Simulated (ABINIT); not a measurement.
# TlBr: optical spectrum from first principles

Wanted: where TlBr starts to absorb, how strongly, and its refractive index.

Calculated with ABINIT 10.8.3; DFT, PBE, plane waves with norm-conserving potentials (PseudoDojo), scalar-relativistic, independent-particle linear optical response without local fields.

## Step 1: The structure

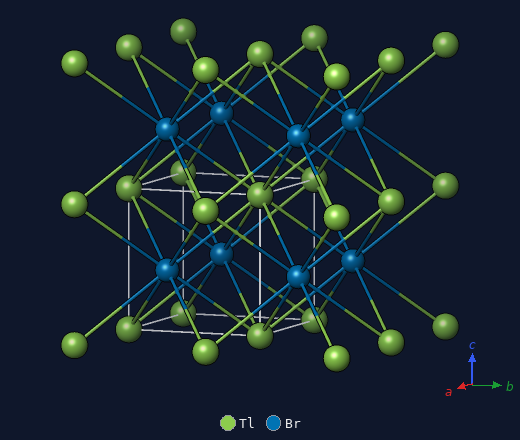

The cell as given, slightly off an axis (thallium green, bromine blue). 2×2×2 cells are drawn. Some periodic images of atoms are drawn too.

## Step 2: Ground state, bands and velocity matrix elements

The self-consistent density comes first; it also tells whether there is a gap, which decides the occupations and the need for a Drude term.

This step: DFT, PBE, plane waves with norm-conserving potentials (PseudoDojo), scalar-relativistic, ground state, bands at fixed density and velocity matrix elements (ABINIT 10.8.3).

The input, run.abi:

```
# ground state, bands on a dense mesh, and the derivatives d/dk of the wave functions
ndtset 3

ngkpt1 6 6 6
shiftk1 0.0 0.0 0.0
tolvrs1 1.0d-12
nband1 14
prtden1 1

iscf2 -2
getden2 1
ngkpt2 9 9 9
shiftk2 0.0 0.0 0.0
kptopt2 1
nband2 39
nbdbuf2 4
tolwfr2 1.0d-14

optdriver3 8
wfk_task3 "wfk_ddk"
prtevk3 1
getwfk3 2
getden3 1
iscf3 -2
ngkpt3 9 9 9
shiftk3 0.0 0.0 0.0
kptopt3 1
nband3 39

nshiftk 1
occopt 3
tsmear 0.001837
ecut 35.0
nstep 80
iomode 3
chksymbreak 0
chkprim 0
chksymtnons 0
acell 3*1.0 Angstrom
rprim
  3.980000000000 0.000000000000 0.000000000000
  0.000000000000 3.980000000000 0.000000000000
  0.000000000000 0.000000000000 3.980000000000
natom 2
ntypat 2
znucl 81 35
typat 1 2
xred
  0.000000000000 0.000000000000 0.000000000000
  0.500000000000 0.500000000000 0.500000000000
pseudos "Tl.upf, Br.upf"
```

Started as:

```console
> mpirun -n 4 abinit run.abi
```

Numbers of over 12 decimals in the logs are rounded to 6 here.

Log:

```text
DATASET    1 : space group Pm -3 m (#221); Bravais cP (primitive cubic)
 DATASET    2 : space group Pm -3 m (#221); Bravais cP (primitive cubic)
 DATASET    3 : space group Pm -3 m (#221); Bravais cP (primitive cubic)
            ngfft          45      45      45
                         0.05556    0.05556    0.05556    0.01389    0.03704    0.11111
                         0.05556    0.11111    0.11111    0.02778    0.03704    0.05556
                         0.03292    0.03292    0.03292    0.01646    0.03292    0.03292
                         0.01646    0.03292    0.01646    0.01097    0.03292    0.03292
                         0.03292    0.03292    0.06584    0.06584    0.03292    0.06584
                         0.03292    0.01097    0.03292    0.03292    0.03292    0.06584
                         0.03292    0.01097    0.03292    0.03292    0.01097
                         0.03292    0.03292    0.03292    0.01646    0.03292    0.03292
                         0.01646    0.03292    0.01646    0.01097    0.03292    0.03292
                         0.03292    0.03292    0.06584    0.06584    0.03292    0.06584
                         0.03292    0.01097    0.03292    0.03292    0.03292    0.06584
                         0.03292    0.01097    0.03292    0.03292    0.01097
== DATASET  1 ==================================================================
 Real(R)+Recip(G) space primitive vectors, cartesian coordinates (Bohr,Bohr^-1):
 R(1)=  7.5211100  0.0000000  0.0000000  G(1)=  0.1329591  0.0000000  0.0000000
 R(2)=  0.0000000  7.5211100  0.0000000  G(2)=  0.0000000  0.1329591  0.0000000
 R(3)=  0.0000000  0.0000000  7.5211100  G(3)=  0.0000000  0.0000000  0.1329591
 Unit cell volume ucvol=  4.2544735E+02 bohr^3
 Angles (23,13,12)=  9.00000000E+01  9.00000000E+01  9.00000000E+01 degrees
 getcut: wavevector=  0.0000  0.0000  0.0000  ngfft=  45  45  45
     iter   Etot(hartree)      deltaE(h)  residm     vres2
 ETOT  1  -76.414549885855    -7.641E+01 2.454E-01 1.300E+02
 ETOT  2  -76.598237473198    -1.837E-01 6.438E-02 1.796E+01
 ETOT  3  -76.601391196739    -3.154E-03 5.729E-03 7.116E-01
 ETOT  4  -76.601426930087    -3.573E-05 7.180E-04 7.095E-02
 ETOT  5  -76.601430360228    -3.430E-06 2.387E-04 3.517E-03
 ETOT  6  -76.601430930936    -5.707E-07 3.650E-05 2.036E-04
 ETOT  7  -76.601430949900    -1.896E-08 2.909E-05 1.160E-06
 ETOT  8  -76.601430949981    -8.038E-11 1.069E-05 8.327E-08
 ETOT  9  -76.601430949993    -1.215E-11 3.679E-06 1.190E-09
 ETOT 10  -76.601430949999    -6.580E-12 5.035E-06 8.254E-12
 ETOT 11  -76.601430949991     8.612E-12 1.249E-06 4.534E-14
 At SCF step   11       vres2   =  4.53E-14 < tolvrs=  1.00E-12 =>converged.
 Cartesian components of stress tensor (hartree/bohr^3)
  sigma(1 1)= -4.07387078E-05  sigma(3 2)=  0.00000000E+00
  sigma(2 2)= -4.07387078E-05  sigma(3 1)=  0.00000000E+00
  sigma(3 3)= -4.07387078E-05  sigma(2 1)=  0.00000000E+00
 Mean square residual over all n,k,spin=   65.783E-10; max=  12.489E-07
 Fermi (or HOMO) energy (hartree) =   0.11474   Average Vxc (hartree)=  -0.33852
 Eigenvalues (hartree) for nkpt=  20  k points:
 kpt#   1, nband= 14, wtk=  0.00463, kpt=  0.0000  0.0000  0.0000 (reduced coord)
  -0.42420   -0.29059   -0.29059   -0.28409   -0.28409   -0.28409   -0.09039    0.03280
   0.03280    0.03280    0.33849    0.33850    0.34606    0.34606
   2.00000    2.00000    2.00000    2.00000    2.00000    2.00000    2.00000    2.00000
   2.00000    2.00000    0.00000    0.00000    0.00000    0.00000
kinetic             :  3.58162898455772E+01
hartree             :  1.40301742789641E+01
xc                  : -2.43625075829591E+01
Ewald energy        : -5.08224982078209E+01
psp_core            :  2.30539263464795E+00
local_psp           : -4.51305294666930E+01
non_local_psp       : -8.43775245169059E+00
internal            : -7.66014309499743E+01
'-kT*entropy'       : -1.63830366351480E-11
total_energy        : -7.66014309499906E+01
total_energy_eV     : -2.08443112457504E+03
 Cartesian components of stress tensor (hartree/bohr^3)
  sigma(1 1)= -4.07387078E-05  sigma(3 2)=  0.00000000E+00
  sigma(2 2)= -4.07387078E-05  sigma(3 1)=  0.00000000E+00
  sigma(3 3)= -4.07387078E-05  sigma(2 1)=  0.00000000E+00
-Cartesian components of stress tensor (GPa)         [Pressure=  1.1986E+00 GPa]
== DATASET  2 ==================================================================
 Real(R)+Recip(G) space primitive vectors, cartesian coordinates (Bohr,Bohr^-1):
 R(1)=  7.5211100  0.0000000  0.0000000  G(1)=  0.1329591  0.0000000  0.0000000
 R(2)=  0.0000000  7.5211100  0.0000000  G(2)=  0.0000000  0.1329591  0.0000000
 R(3)=  0.0000000  0.0000000  7.5211100  G(3)=  0.0000000  0.0000000  0.1329591
 Unit cell volume ucvol=  4.2544735E+02 bohr^3
 Angles (23,13,12)=  9.00000000E+01  9.00000000E+01  9.00000000E+01 degrees
 getcut: wavevector=  0.0000  0.0000  0.0000  ngfft=  45  45  45
 Mean square residual over all n,k,spin=   53.548E-16; max=  99.968E-16
 Eigenvalues (hartree) for nkpt=  35  k points:
 kpt#   1, nband= 39, wtk=  0.00137, kpt=  0.0000  0.0000  0.0000 (reduced coord)
  -0.42420   -0.29059   -0.29059   -0.28409   -0.28409   -0.28409   -0.09039    0.03280
   0.03280    0.03280    0.33849    0.33849    0.34606    0.34606    0.34606    0.49016
   0.57557    0.57557    0.57557    0.64486    0.64486    0.64486    0.66635    0.66635
   0.83858    0.83858    0.83858    0.86891    0.95876    0.95876    0.95876    1.02425
   1.15468    1.15468    1.20155    1.20155    1.20155    1.35495    1.37028
== DATASET  3 ==================================================================
            ngfft          45      45      45
                         0.05556    0.05556    0.05556    0.01389    0.03704    0.11111
                         0.05556    0.11111    0.11111    0.02778    0.03704    0.05556
                         0.03292    0.03292    0.03292    0.01646    0.03292    0.03292
                         0.01646    0.03292    0.01646    0.01097    0.03292    0.03292
                         0.03292    0.03292    0.06584    0.06584    0.03292    0.06584
                         0.03292    0.01097    0.03292    0.03292    0.03292    0.06584
                         0.03292    0.01097    0.03292    0.03292    0.01097
                         0.03292    0.03292    0.03292    0.01646    0.03292    0.03292
                         0.01646    0.03292    0.01646    0.01097    0.03292    0.03292
                         0.03292    0.03292    0.06584    0.06584    0.03292    0.06584
                         0.03292    0.01097    0.03292    0.03292    0.03292    0.06584
                         0.03292    0.01097    0.03292    0.03292    0.01097
[shortened to cell, iterations, levels, energies and stress; the echo of variables, forces, comments, warnings and credits are left out]
```

It took 28 s on 4 MPI ranks of AMD EPYC 9R45, shared host; peak memory 0.13 GiB; 1.9 min of CPU time.

Read-outs, printed or worked out from the files:

| Quantity | Value |
| --- | --- |
| total energy | -76.60 Ha |
| gap on the k-mesh | 2.138 eV |
| direct gap on the mesh | 2.138 eV |

There is a gap, 2.14 eV on this mesh (points off the mesh can give less), so no carriers' term is needed.

## Step 3: Optical response

The spectrum is a sum over vertical transitions between filled and empty bands at the fixed density, so many empty bands are needed.

This step: DFT, PBE, plane waves with norm-conserving potentials (PseudoDojo), scalar-relativistic, independent-particle linear optical response without local fields (ABINIT 10.8.3).

The input, optic.abi:

```
&FILES
 ddkfile_1 = 'runo_DS3_1_EVK.nc',
 ddkfile_2 = 'runo_DS3_2_EVK.nc',
 ddkfile_3 = 'runo_DS3_3_EVK.nc',
 wfkfile = 'runo_DS2_WFK.nc'
/
&PARAMETERS
 broadening = 0.001837,
 domega = 0.0020212,
 maxomega = 0.80849,
 scissor = 0.0,
 tolerance = 0.002,
 nband_sum = 35
/
&COMPUTATIONS
 num_lin_comp = 1,
 lin_comp = 11,
 num_nonlin_comp = 0,
 num_linel_comp = 0,
 num_nonlin2_comp = 0
/
```

Started as:

```console
> optic optic.abi
```

Log:

```text

 OPTIC has originally been developed by
 S. Sharma, J. K. Dewhurst and C. Ambrosch-Draxl, Phys. Rev. B 67, 165332 (2003), and
 S. Sharma and C. Ambrosch-Draxl, Physica Scripta T 109 (2004).

 rprimd(bohr)      =   7.52111   0.00000   0.00000
                       0.00000   7.52111   0.00000
                       0.00000   0.00000   7.52111
 natom             =       2
 nkpt,mband        =      35      39
 ecut              =  35.00000 Ha
 newocc: new Fermi energy is       0.116374 , with nelect=     20.000000, Number of bisection calls: 12
 Fermi level: 3.1667  (eV)

 fermie            =   0.11637 Ha   3.16671 eV
 Scissor shift     =   0.00000 Ha
 Tolerance on closeness to singularities     =   0.00200 Ha
 Smearing factor      =   0.00184 Ha
 Will use the antiresonant approximation (meaning that the antiresonant terms are neglected)
 Will not perform the bands decomposition
 linear coeffs to be calculated :
 11
 non-linear coeffs to be calculated :

 electronic part of electro-optic coeffs to be calculated :

 non-linear coeffs (V2) to be calculated :

 linear optic matrix elements will be printed :0
 optic : Call pmat2cart
 No scissor shift to be applied. Returning to main optic routine.
 optic : Call linopt
  linopt            1           1
 calculated the component:           1           1   of dielectric function
  with broadening:         (0.000000,1.83700000000000009E-003)
 and scissors shift:   0.000000
 energy window:   44.629296      eV   1.640096      Ha
 optic : Call nlinopt
 optic : Call linelop
 optic : Call nonlinopt

================================================================================

 Calculation completed.
-
program: optic
version: 10.8.3
start_datetime:
end_datetime:
overall_cpu_time:           0.1
overall_wall_time:           0.1
mpi_procs: 1
omp_threads: 1
...
```

Elapsed: 0.67 s, on 1 thread; peak memory 0.05 GiB.

This step gave:

```
electronic dielectric constant ε∞, mean over x, y and z (by symmetry where fewer were run) : 6.619
centre of weight of the strongest loss peak in the window                                  : 18.71 eV
```

The Im ε, E ∥ x has structure finer than the step of the table below, so its rows give means over 2 eV, whole bins alone (the curve runs from 0.0550 to 21.9 eV). Peaks (eV: height): 4.2: 12.0, 4.4: 12.3, 4.7: 18.1, 5.4: 11.7, 6.2: 8.35, 6.6: 6.34, 9.5: 5.16.

Sum at mesh points, not converged in k; values under the direct gap are tails of Lorentzian lines. Im ε, E ∥ x against photon energy; means over each step:

```
photon energy (eV)  Im ε, E ∥ x
                 2        0.788
                 4         7.97
                 6         6.40
                 8         2.83
                10         2.21
                12         1.45
                14         1.78
                16         1.37
                18        0.555
                20        0.353
```

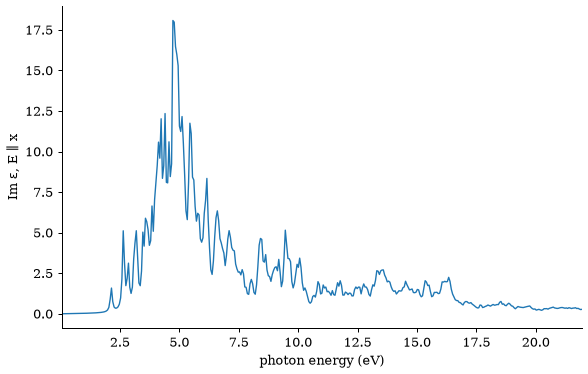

Im ε, E ∥ x, plotted against photon energy.

The reflectivity at normal incidence, E ∥ x has structure finer than the step of the table below, so its rows give means over 1 eV, whole bins alone (the curve runs from 0.0550 to 21.9 eV). Peaks (eV: height): 4.9: 51.0, 5.2: 49.6, 5.5: 50.2, 6.2: 51.9, 10.2: 47.9, 10.4: 44.5, 16.6: 44.4.

Sum at mesh points, not converged in k. Table of reflectivity at normal incidence, E ∥ x by photon energy; means over each step:

```csv
photon energy (eV),"reflectivity at normal incidence, E ∥ x (%)"
1,20.2
2,23.3
3,27.5
4,34.0
5,43.2
6,39.6
7,36.0
8,23.1
9,22.4
10,35.0
11,14.7
12,11.5
13,11.6
14,19.3
15,16.9
16,21.0
17,35.0
18,15.9
19,14.1
20,8.45
21,4.00
```

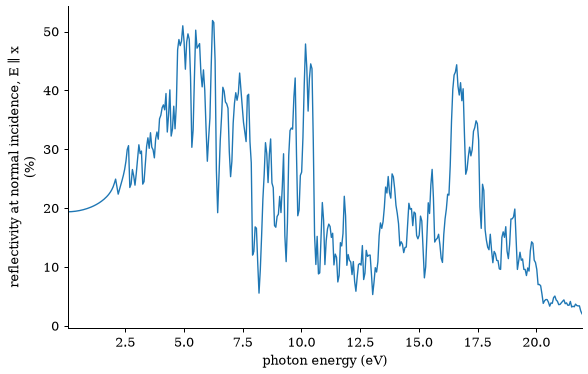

Reflectivity at normal incidence, E ∥ x against photon energy.

The loss function −Im 1/ε at q → 0, E ∥ x has structure finer than the step of the table below, so its rows give means over 2 eV, whole bins alone (the curve runs from 0.0550 to 21.9 eV). Peaks (eV: height): 10.6: 1.33, 15.6: 0.921, 17.6: 2.67, 17.8: 2.59, 18.7: 1.88, 19.1: 2.61, 19.9: 2.46.

Sum at mesh points, not converged in k; values under the direct gap are tails of Lorentzian lines. Table of loss function −Im 1/ε at q → 0, E ∥ x by energy loss; means over each step:

```
energy loss (eV)  loss function −Im 1/ε at q → 0, E ∥ x
               2                                0.00947
               4                                 0.0458
               6                                  0.167
               8                                  0.351
              10                                  0.483
              12                                  0.615
              14                                  0.549
              16                                  0.683
              18                                   1.69
              20                                   1.54
```

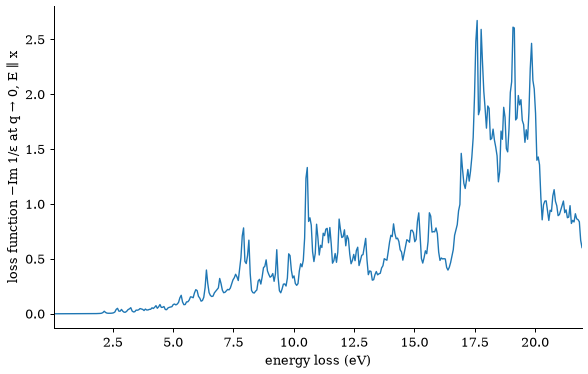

Loss function −Im 1/ε at q → 0, E ∥ x, plotted against energy loss.

At chosen wavelengths:

```csv
wavelength (nm),n,k,R (%),1/α
1550,2.61,0.004,19.8,28 µm
800,2.72,0.012,21.4,5.3 µm
633,2.87,0.037,23.4,1.4 µm
532,2.94,0.059,24.2,713 nm
365,3.36,0.359,29.7,81 nm
308,3.61,1.152,36.0,21 nm
248,2.26,2.635,48.5,7.5 nm
```

Below the direct gap, k and the depth come from the tails of the Lorentzian lines, not from transitions.

## Step 4: Results

```json
{
 "electronic dielectric constant ε∞, mean over x, y and z (by symmetry where fewer were run) (independent particles)": "6.62",
 "centre of weight of the strongest loss peak in the window, first axis": "18.7 eV"
}
```

In words: At this level (PBE, independent particles) TlBr has ε∞ = 6.62 and n = 2.61 at 1550 nm. On the mesh the gap is 2.14 eV and the least direct gap 2.14 eV. Excitons and phonon-assisted transitions are missing, and so are local fields; PBE gaps are as a rule too small, which pulls the onset down and ε∞ up, while the missing spin-orbit coupling works the other way with such heavy atoms. Spin-orbit coupling is left out although heavy atoms are present. The sum runs over mesh points 0.18 Å⁻¹ apart with no interpolation, so peaks are partly noise of the mesh and static values carry its error. Besides steps told in other documents, this task had 1 run with a known fault of program or setting; those not told in a step above aren't shown.

[Logs are printed without paths, hosts, clocks, repeated set-up lines and the standing remarks that a program may print on its own settings, such as how far it seeks lower states.]

[Hosts, paths, dates, database ids (printed as entryN), source tags and the programs' standing remarks are cut or masked in the printed files.]
